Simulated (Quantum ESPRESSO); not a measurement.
System: ZnS, space group F-43m.

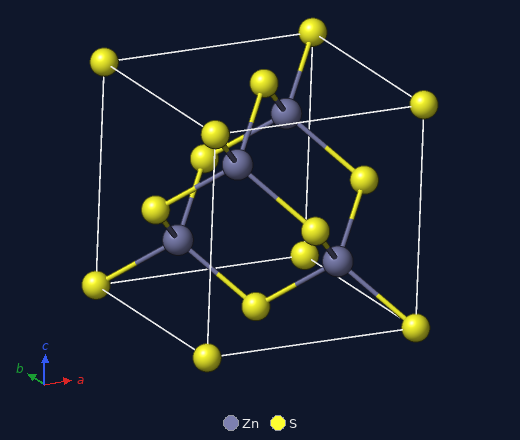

The structure (zinc blue, sulfur yellow). Bonds to atoms that aren't drawn are left out. Some periodic images of atoms are drawn too.

```
Zn S
1.0
    -2.64876    0.00000    2.64876
     0.00000    2.64876    2.64876
    -2.64876    2.64876    0.00000
Zn S
1 1
Direct
  0.25000 0.25000 0.25000
  0.00000 0.00000 0.00000
```

Level of theory: DFT LDA, scalar-relativistic, plane waves, PseudoDojo norm-conserving pseudopotentials, in Quantum ESPRESSO 7.5. Settings: cutoff 92 Ry, 8×8×8 k-mesh, fixed occupations, response threshold 1.00e-18, field response on, q point (0, 0, 0).

The database entry behind the starting cell differs from later determinations by our own check (about 0.1 % short), so it need not match the best structure at ambient conditions.

**Question.** Give the Born charge (rows field, columns displacement), before the sum rule at this level of theory.

Neutrality makes the Born charges add up to zero, which they do to 0.02 e. The most electronegative element, S, alone carries negative charge. Mean Born charge (rows field, columns displacement), before the sum rule: Zn1 1.91, S2 -1.93 e.

Born charge (rows field, columns displacement), before the sum rule (e), principal values of the symmetric part by kind of site:

| atom | atoms with these values | low | middle | high | mean |
| --- | --- | --- | --- | --- | --- |
| Zn1 | 1 | 1.91 | 1.91 | 1.91 | 1.91 |
| S2 | 1 | -1.93 | -1.93 | -1.93 | -1.93 |

In full for Zn1:

```
1.91 0.00 0.00
0.00 1.91 0.00
0.00 0.00 1.91
```

Wall times in the study that this comes from, which may hold more runs than are used here (LDA, ZnS, 2 atoms, k-mesh 8×8×8, cutoff 92 Ry), all on 4 MPI ranks of Arm Neoverse V1, shared host:

| program | run | wall time |
| --- | --- | --- |
| Quantum ESPRESSO's pw.x | SCF | 10 s |
| Quantum ESPRESSO's ph.x | phonons by linear response | 5.2 min |

Each time is that of one step. Some steps read the files of earlier runs, which need not all be listed here.

[Host names and launcher messages were left out of these logs when they were recorded.]

[Logs are printed without paths, hosts, clocks, repeated set-up lines and the standing remarks that a program may print on its own settings, such as how far it seeks lower states.]

[Hosts, paths, dates, database ids (printed as entryN), source tags and the programs' standing remarks are cut or masked in the printed files.]
